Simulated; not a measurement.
# NaAs+ (doublet): correlated methods under varied settings at distance As1–Na2 = 3.098 Å

What do other methods and options give for NaAs+ (doublet) at this geometry, and how long do they take?

Program: an electronic-structure code, Gaussian basis. Level of theory: the settings change from run to run. These are calculated values, not measurements.

42 further runs of the same task are left out: 32 for a known fault of the program, 1 for a mislabelled method, 8 that didn't finish, 1 set aside as unsound or not needed.

## (1) The geometry

The geometry derives from a PBE0/def2-TZVP stationary point (not a proven minimum). One bond is set to the value named and the two fragments are kept rigid. No spin-orbit coupling is included. The filled d shell of As may be among the frozen orbitals whatever the setting's name suggests; the logs give the count.

2 atoms, charge 1, spin multiplicity 2.

Atoms are counted from 1 here; the program's logs count them from 0.

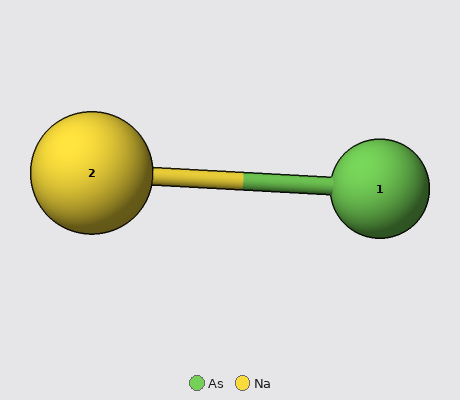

The geometry (arsenic green, sodium yellow); atoms are numbered from 1 in the order of the file.

## (2) HF/STO-3G

in.yaml reads:

```yaml
crystal:
  periodic: [false, false, false]
  atoms:
    - {symbol: As, position_ang: [0.000000, 0.000000, 0.000000]}
    - {symbol: Na, position_ang: [0.000000, 0.000000, 3.097500]}
basis:
  gaussian: {orbitals: STO-3G}
total_charge: 1
magnetization: {spin_polarized: true, initial_magnetization: 1}
hamiltonian: {xc: hf}
output: {forces: true, orbitals: {seedname: orbitals}}
```

Started as:

```bash
> dft run in.yaml --threads 1 --pin off --events-out ev --progress --plain --max-ram 2393MiB
```

Log:

```text
Functional definition: HF
  name "HF"
  cite "Fock, Z. Phys. 61, 126 (1930) doi:10.1007/BF01340294"
  parent pbe
  exchange = exact_x
  correlation = 0
252 factors; integrals over basis functions are off by at most 1.6e-4 eV
mean field evaluation 1: about -64462.8437 eV, gradient 6.5e0 eV
mean field evaluation 2: about -64462.8450 eV, gradient 6.5e0 eV
mean field evaluation 4: about -64463.0548 eV, gradient 2.3e-1 eV
mean field evaluation 8: about -64463.0555 eV, gradient 3.6e-5 eV
mean field evaluation 16: about -64464.0251 eV, gradient 1.2e-3 eV
mean field evaluation 32: about -64463.9975 eV, gradient 1.9e-1 eV
mean field evaluation 64: about -64463.9382 eV, gradient 7.0e-1 eV
mean field evaluation 96: about -64463.9868 eV, gradient 6.5e-1 eV
mean field evaluation 128: about -64463.9971 eV, gradient 1.5e-6 eV
mean field -64464.02505289 eV, -2369.0092254081 hartree, gradient 1.4e-6 eV, S^2 1.709897; 6 other end points of the search recorded, 0 dependent functions left out
the calculation of the forces begins
reference -64464.02505289 eV, -2369.0092254081 hartree; 22, 21 occupied and 5, 6 virtual orbitals, 252 factors
Total energy: -64464.02505289 eV, -2369.0092254081 hartree
Atom 0 at     0.000000     0.000000     0.000000 Å, force    -0.000000     0.000000     0.780499 eV/Å
Atom 1 at     0.000000     0.000000     3.097500 Å, force     0.000000    -0.000000    -0.780499 eV/Å
Dipole moment:     0.010384     0.000000     2.086695 e Å
```

Wall time 1.2 s (1 thread of Arm Neoverse N1, shared host).

From the report: ⟨S²⟩ of the determinant 1.710 (pure doublet: 0.75). The determinant is far from a pure spin state, so its energy mixes those of several spin states (harmless only where they are near-degenerate, as at dissociation).

## (3) MP2 on UHF/def2-SVP

in.yaml reads:

```yaml
crystal:
  periodic: [false, false, false]
  atoms:
    - {symbol: As, position_ang: [0.000000, 0.000000, 0.000000]}
    - {symbol: Na, position_ang: [0.000000, 0.000000, 3.097500]}
basis:
  gaussian: {orbitals: def2-SVP}
total_charge: 1
magnetization: {spin_polarized: true, initial_magnetization: 1}
correlation: {method: mp2, electrons: all}
```

The command is unchanged.

Log, shortened:

```text
Functional definition: HF
  name "HF"
  cite "Fock, Z. Phys. 61, 126 (1930) doi:10.1007/BF01340294"
  parent pbe
[...]
448 factors; integrals over basis functions are off by at most 5.7e-4 eV
[...]
mean field -65185.08038086 eV, -2395.5075199620 hartree, gradient 7.4e-6 eV, S^2 1.740694; 18 other end points of the search recorded, 0 dependent functions left out
reference -65185.08038086 eV, -2395.5075199620 hartree; 22, 21 occupied and 25, 26 virtual orbitals, 448 factors
second order -5.65084693 eV of doubles, -0.00000000 eV of singles
Total energy: -65190.73122779 eV, -2395.7151847564 hartree
```

It took 7 s on 1 thread of Arm Neoverse N1, shared host.

From the report: ⟨S²⟩ of the determinant 1.741 (pure doublet: 0.75). The determinant is far from a pure spin state, so its energy mixes those of several spin states (harmless only where they are near-degenerate, as at dissociation).

## (4) CISDT/def2-SVP

Changes to in.yaml since step 3:

```diff
@@ -8,3 +8,3 @@
 total_charge: 1
-magnetization: {spin_polarized: true, initial_magnetization: 1}
-correlation: {method: mp2, electrons: all}
+magnetization: {spin_polarized: false, initial_magnetization: 1}
+correlation: {active_space: {ras: {orbitals: [2, 1, 25], electrons: 5, max_holes: 3, max_particles: 3}, fixed_orbitals: true}}
```

Same command.

Log:

```text
Functional definition: HF
  name "HF"
  cite "Fock, Z. Phys. 61, 126 (1930) doi:10.1007/BF01340294"
  parent pbe
  exchange = exact_x
  correlation = 0
448 factors; integrals over basis functions are off by at most 5.7e-4 eV
mean field evaluation 1: about -65183.8330 eV, gradient 1.1e1 eV
mean field evaluation 2: about -65183.8385 eV, gradient 1.1e1 eV
mean field evaluation 4: about -65184.0559 eV, gradient 4.4e-1 eV
mean field evaluation 8: about -65184.0584 eV, gradient 1.5e-4 eV
mean field evaluation 16: about -65184.0580 eV, gradient 2.9e-1 eV
mean field evaluation 32: about -65183.4581 eV, gradient 6.8e-2 eV
mean field evaluation 64: about -65183.7441 eV, gradient 1.8e0 eV
mean field evaluation 96: about -65183.4579 eV, gradient 1.8e-1 eV
mean field -65184.05842891 eV, -2395.4699639206 hartree, gradient 2.6e-6 eV, S^2 0.750000; 14 other end points of the search recorded, 0 dependent functions left out
reference -65184.05842891 eV, -2395.4699639206 hartree; 22, 21 occupied and 25, 26 virtual orbitals, 448 factors
state -65186.44357567 eV, -2395.5576164476 hartree
Total energy: -65186.44357567 eV, -2395.5576164476 hartree
```

Wall time 4.3 s (1 thread of Arm Neoverse N1, shared host).

From the report: 24,094 determinants.

## (5) MP2 on UHF/def2-SVP

in.yaml reads:

```yaml
crystal:
  periodic: [false, false, false]
  atoms:
    - {symbol: As, position_ang: [0.000000, 0.000000, 0.000000]}
    - {symbol: Na, position_ang: [0.000000, 0.000000, 3.097500]}
basis:
  gaussian: {orbitals: def2-SVP}
total_charge: 1
magnetization: {spin_polarized: true, initial_magnetization: 1}
correlation: {method: mp2, electrons: valence}
output: {forces: true}
```

Launched as before.

Log, shortened:

```text
Functional definition: HF
  name "HF"
  cite "Fock, Z. Phys. 61, 126 (1930) doi:10.1007/BF01340294"
  parent pbe
[...]
448 factors; integrals over basis functions are off by at most 5.7e-4 eV
[...]
mean field -65185.08038086 eV, -2395.5075199620 hartree, gradient 7.4e-6 eV, S^2 1.740694; 18 other end points of the search recorded, 0 dependent functions left out
10 core orbitals not correlated: weight in the atoms' cores, before any rotation towards them, 1.000 or more for the frozen orbitals, at most 0.000 for the correlated occupied ones
reference -65185.08038086 eV, -2395.5075199620 hartree; 12, 11 occupied and 25, 26 virtual orbitals, 448 factors
second order -4.64294440 eV of doubles, -0.00000000 eV of singles
[...]
Total energy: -65189.72332526 eV, -2395.6781450217 hartree
Atom 0 at     0.000000     0.000000     0.000000 Å, force     0.000000     0.000000    -0.110220 eV/Å
Atom 1 at     0.000000     0.000000     3.097500 Å, force    -0.000000    -0.000000     0.110220 eV/Å
Dipole moment:    -0.000000     0.004723     1.913995 e Å
```

Wall time 7.5 s (1 thread of Arm Neoverse N1, shared host).

From the report: ⟨S²⟩ of the determinant 1.741 (pure doublet: 0.75). The determinant is far from a pure spin state, so its energy mixes those of several spin states (harmless only where they are near-degenerate, as at dissociation).

## (6) CASSCF(1,3)/def2-SVPD

in.yaml reads:

```yaml
crystal:
  periodic: [false, false, false]
  atoms:
    - {symbol: As, position_ang: [0.000000, 0.000000, 0.000000]}
    - {symbol: Na, position_ang: [0.000000, 0.000000, 3.097500]}
basis:
  gaussian: {orbitals: def2-SVPD}
total_charge: 1
magnetization: {spin_polarized: false, initial_magnetization: 1}
correlation: {active_space: {window: {electrons: 1, orbitals: 3}, states: [{multiplicity: 2, weights: [1, 0.5, 0.5]}], root: 0}}
scf: {lower_state_search: off}
```

The command is unchanged.

Log, shortened:

```text
Functional definition: HF
  name "HF"
  cite "Fock, Z. Phys. 61, 126 (1930) doi:10.1007/BF01340294"
  parent pbe
[...]
835 factors; integrals over basis functions are off by at most 2.3e-7 eV
[...]
mean field -65184.11075934 eV, -2395.4718870284 hartree, gradient 2.5e-6 eV, S^2 0.750000; 0 other end points of the search recorded, 0 dependent functions left out
reference -65184.11075934 eV, -2395.4718870284 hartree; 22, 21 occupied and 34, 35 virtual orbitals, 835 factors
state -65184.07672481 eV, -2395.4706362826 hartree
state -65184.07395692 eV, -2395.4705345645 hartree
state -65178.11595514 eV, -2395.2515820376 hartree
Total energy: -65184.07672481 eV, -2395.4706362826 hartree
Checks for a lower state left out: stability, starts, cluster_reference, orbital_swaps, neighbouring_geometries, increment
```

It took 2 s on 1 thread of Arm Neoverse N1, shared host.

From the report: 3 determinants; active occupations (of the averaged states) 0.50, 0.25, 0.25.

## (7) CASSCF(3,2)/def2-SVP

in.yaml reads:

```yaml
crystal:
  periodic: [false, false, false]
  atoms:
    - {symbol: As, position_ang: [0.000000, 0.000000, 0.000000]}
    - {symbol: Na, position_ang: [0.000000, 0.000000, 3.097500]}
basis:
  gaussian: {orbitals: def2-SVP}
total_charge: 1
magnetization: {spin_polarized: false, initial_magnetization: 1}
correlation: {active_space: {window: {electrons: 3, orbitals: 2}}}
output: {forces: true}
```

Same command.

Log, shortened:

```text
Functional definition: HF
  name "HF"
  cite "Fock, Z. Phys. 61, 126 (1930) doi:10.1007/BF01340294"
  parent pbe
[...]
448 factors; integrals over basis functions are off by at most 5.7e-4 eV
[...]
mean field -65184.05842891 eV, -2395.4699639206 hartree, gradient 2.8e-6 eV, S^2 0.750000; 14 other end points of the search recorded, 0 dependent functions left out
reference -65184.05842891 eV, -2395.4699639206 hartree; 22, 21 occupied and 25, 26 virtual orbitals, 448 factors
state -65184.05842891 eV, -2395.4699639206 hartree
[...]
Total energy: -65184.05842891 eV, -2395.4699639206 hartree
Atom 0 at     0.000000     0.000000     0.000000 Å, force     0.000000     0.000000    -0.036348 eV/Å
Atom 1 at     0.000000     0.000000     3.097500 Å, force    -0.000000    -0.000000     0.036348 eV/Å
Dipole moment:     0.000000     0.000000     1.836643 e Å
```

Wall time 4.4 s (1 thread of Arm Neoverse N1, shared host).

From the report: 2 determinants; active occupations 2.00, 1.00. With so small a space the active step adds no correlation: the energy is the mean field's.

## (8) CCSD/cc-pVTZ

in.yaml reads:

```yaml
crystal:
  periodic: [false, false, false]
  atoms:
    - {symbol: As, position_ang: [0.000000, 0.000000, 0.000000]}
    - {symbol: Na, position_ang: [0.000000, 0.000000, 3.097500]}
basis:
  gaussian: {orbitals: cc-pVTZ, point_charges: [{charge: -1.00, position_ang: [4.691, -0.373, -0.653]}]}
total_charge: 1
magnetization: {spin_polarized: true, initial_magnetization: 1}
hamiltonian: {xc: {name: B3LYP}}
correlation: {method: ccsd, electrons: outside_noble_gas}
```

Launched as before.

Log, shortened:

```text
Functional definition: B3LYP
  name "B3LYP"
  cite "Stephens, Devlin, Chabalowski & Frisch, J. Phys. Chem. 98, 11623 (1994) doi:10.1021/j100096a001"
  cite "Becke, Phys. Rev. A 38, 3098 (1988) doi:10.1103/PhysRevA.38.3098"
  cite "Lee, Yang & Parr, Phys. Rev. B 37, 785 (1988) doi:10.1103/PhysRevB.37.785"
  cite "Vosko, Wilk & Nusair, Can. J. Phys. 58, 1200 (1980) doi:10.1139/p80-159"
[...]
477 factors; integrals over basis functions are off by at most 1.1e-3 eV
[...]
mean field -65255.04710052 eV, -2398.0787494846 hartree, gradient 2.8e-6 eV, S^2 1.613890; 8 other end points of the search recorded, 0 dependent functions left out
19 core orbitals not correlated: weight in the atoms' cores, before any rotation towards them, 1.000 or more for the frozen orbitals, at most 0.000 for the correlated occupied ones
reference -65197.64344158 eV, -2395.9692039281 hartree; 3, 2 occupied and 55, 56 virtual orbitals, 477 factors
second order -1.88935155 eV of doubles, -0.15623909 eV of singles
cycle   1  -2.38782130 eV  change   -3.4e-1 eV  update   5.2e-2
[...]
cycle  23  -2.68376666 eV  change   -2.7e-6 eV  update   2.4e-6
WARN: the results are in doubt because among natural orbitals full CI differs from the method by +0.693 eV
Total energy: -65200.32720824 eV, -2396.0678305339 hartree
In doubt: among natural orbitals full CI differs from the method by +0.693 eV
```

It took 58 s on 1 thread of Arm Neoverse N1, shared host.

From the report: ⟨S²⟩ of the determinant 1.614 (pure doublet: 0.75); correlation -2.6838 eV; T1 0.073; largest double amplitude 0.17. The determinant is far from a pure spin state, so its energy mixes those of several spin states (harmless only where they are near-degenerate, as at dissociation). The orbitals are Kohn-Sham ones, so correlation energy and T1 don't compare with those on Hartree-Fock orbitals. The program marks this result as in doubt; its last lines say why.

## (9) CASSCF(3,9)/def2-mTZVP

in.yaml reads:

```yaml
crystal:
  periodic: [false, false, false]
  atoms:
    - {symbol: As, position_ang: [0.000000, 0.000000, 0.000000]}
    - {symbol: Na, position_ang: [0.000000, 0.000000, 3.097500]}
basis:
  gaussian: {orbitals: def2-mTZVP}
total_charge: 1
magnetization: {spin_polarized: false, initial_magnetization: 1}
correlation: {active_space: {window: {electrons: 3, orbitals: 9}}}
```

Same command.

Log:

```text
Functional definition: HF
  name "HF"
  cite "Fock, Z. Phys. 61, 126 (1930) doi:10.1007/BF01340294"
  parent pbe
  exchange = exact_x
  correlation = 0
533 factors; integrals over basis functions are off by at most 1.3e-4 eV
mean field evaluation 1: about -65192.8290 eV, gradient 1.2e1 eV
mean field evaluation 2: about -65192.8294 eV, gradient 1.2e1 eV
mean field evaluation 4: about -65193.0646 eV, gradient 4.9e-1 eV
mean field evaluation 8: about -65193.0661 eV, gradient 7.5e-4 eV
mean field evaluation 16: about -65193.0661 eV, gradient 1.1e-3 eV
mean field evaluation 32: about -65192.4591 eV, gradient 7.4e-7 eV
mean field evaluation 64: about -65192.4591 eV, gradient 1.1e-4 eV
mean field -65193.06613995 eV, -2395.8009911959 hartree, gradient 1.1e-6 eV, S^2 0.750000; 11 other end points of the search recorded, 0 dependent functions left out
reference -65193.06613995 eV, -2395.8009911959 hartree; 22, 21 occupied and 28, 29 virtual orbitals, 533 factors
state -65194.19702861 eV, -2395.8425505877 hartree
Total energy: -65194.19702861 eV, -2395.8425505877 hartree
```

Run time: 16 s. Hardware: 1 thread of Arm Neoverse N1, shared host.

From the report: 324 determinants; active occupations 1.94, 0.99, 0.04, 0.01, 0.01, 0.01, 0.00, 0.00, 0.00.

## (10) CCSDT(Q)/cc-pVDZ

in.yaml reads:

```yaml
crystal:
  periodic: [false, false, false]
  atoms:
    - {symbol: As, position_ang: [0.000000, 0.000000, 0.000000]}
    - {symbol: Na, position_ang: [0.000000, 0.000000, 3.097500]}
basis:
  gaussian: {orbitals: cc-pVDZ, fitting: {mean_field: def2-universal-jkfit}}
total_charge: 1
magnetization: {spin_polarized: false, initial_magnetization: 1}
hamiltonian: {xc: {name: PBE0}}
correlation: {method: ccsdt_q, electrons: outside_noble_gas, diis_vectors: 4}
scf: {lower_state_search: off}
output: {forces: true}
```

Launched as before.

Log, shortened:

```text
Functional definition: PBE0
  name "PBE0"
  cite "Adamo & Barone, J. Chem. Phys. 110, 6158 (1999) doi:10.1063/1.478522"
  cite "Perdew, Burke & Ernzerhof, Phys. Rev. Lett. 77, 3865 (1996) doi:10.1103/PhysRevLett.77.3865"
  parent pbe
[...]
378 factors; integrals over basis functions are off by at most 2.0e-1 eV
[...]
mean field -65238.17103695 eV, -2397.4585655875 hartree, gradient 4.8e-6 eV, S^2 0.750000; 0 other end points of the search recorded, 0 dependent functions left out
19 core orbitals not correlated: weight in the atoms' cores, before any rotation towards them, 1.000 or more for the frozen orbitals, at most 0.000 for the correlated occupied ones
reference -65192.24892486 eV, -2395.7709590953 hartree; 3, 2 occupied and 23, 24 virtual orbitals, 378 factors
second order -1.71563483 eV of doubles, -0.11348268 eV of singles
cycle   1  -2.18917922 eV  change   -3.6e-1 eV  update   5.7e-2
[...]
cycle  36  -2.48092051 eV  change   -3.7e-7 eV  update   2.2e-7
perturbative correction -0.00495118 eV, -0.0001819525 hartree
[...]
Total energy: -65194.73479655 eV, -2395.8623131948 hartree
Atom 0 at     0.000000     0.000000     0.000000 Å, force     0.000000    -0.000000    -0.055907 eV/Å
Atom 1 at     0.000000     0.000000     3.097500 Å, force     0.000000    -0.000000     0.055907 eV/Å
Dipole moment:     0.000000    -0.000000     1.794480 e Å
Checks for a lower state left out: starts, cluster_reference, orbital_swaps, neighbouring_geometries, increment
```

Wall time 25 s (1 thread of Arm Neoverse N1, shared host).

From the report: correlation -2.4859 eV; T1 0.022; largest double amplitude 0.32. The orbitals are Kohn-Sham ones, so correlation energy and T1 don't compare with those on Hartree-Fock orbitals.

## (11) The runs in one table

 † marks a result that the program doubts.

```
                                                    level         correlated  functions  energy (eV)   time
                                                HF/STO-3G                            27  -64464.0251  1.2 s
                                      MP2 on UHF/def2-SVP                all         47  -65190.7312    7 s
                                           CISDT/def2-SVP  outside noble gas         47  -65186.4436  4.3 s
                                      MP2 on UHF/def2-SVP            valence         47  -65189.7233  7.5 s
        CASSCF(1,3)/def2-SVPD (lowest root of an average)                            56  -65184.0767    2 s
                                     CASSCF(3,2)/def2-SVP                            47  -65184.0584  4.4 s
CCSD/cc-pVTZ (beside a point charge, on B3LYP orbitals) †  outside noble gas         77  -65200.3272   58 s
                                   CASSCF(3,9)/def2-mTZVP                            50  -65194.1970   16 s
                      CCSDT(Q)/cc-pVDZ (on PBE0 orbitals)  outside noble gas         45  -65194.7348   25 s
```

## (12) What came out

| quantity | value |
| --- | --- |
| runs | 9 |
| quickest | HF/STO-3G, 1.2 s |
| slowest | CCSD/cc-pVTZ (beside a point charge, on B3LYP orbitals) †, 58 s |

What this shows: Total energies in different bases, with other cores or another treatment of relativity can't be set against each other. CCSD/cc-pVTZ (beside a point charge, on B3LYP orbitals) † took 48 times as long as HF/STO-3G; the jobs differ in more than the method.
